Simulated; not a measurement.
# S vacancy in MgIn₂S₄: how the atoms around it move

An S vacancy in MgIn₂S₄, a crystal with space group Fd3̄m: neutral, in a supercell of 55 atoms. The atoms were relaxed with PBEsol.

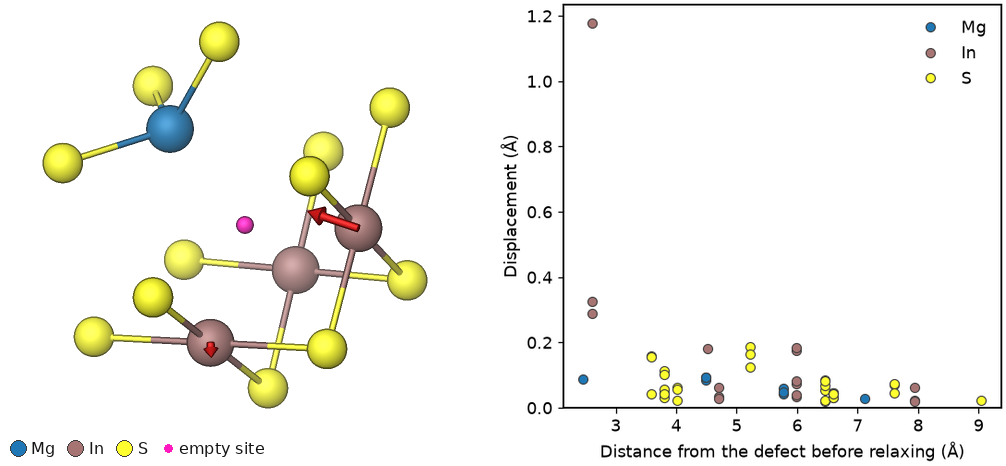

Left: the surroundings of the defect before relaxing, with arrows that show the displacements. Right: how far each atom moves.

The nearest neighbours of the empty site are one Mg and three In. Some of them move toward it and others away: Mg from 2.46 Å to 2.39 Å; In from 2.62 Å to 1.53–2.93 Å. The largest displacement is 1.18 Å; beyond 5.4 Å, half the shortest distance between a defect and its periodic image, no atom moves by more than 0.19 Å.

Cost of the run (relaxation of atoms, PBEsol, Mg8In16S31, 55 atoms, k-mesh 1×1×1, cutoff 420 eV): 4.1 min of wall time on 4 threads of Arm Neoverse V1, shared host.
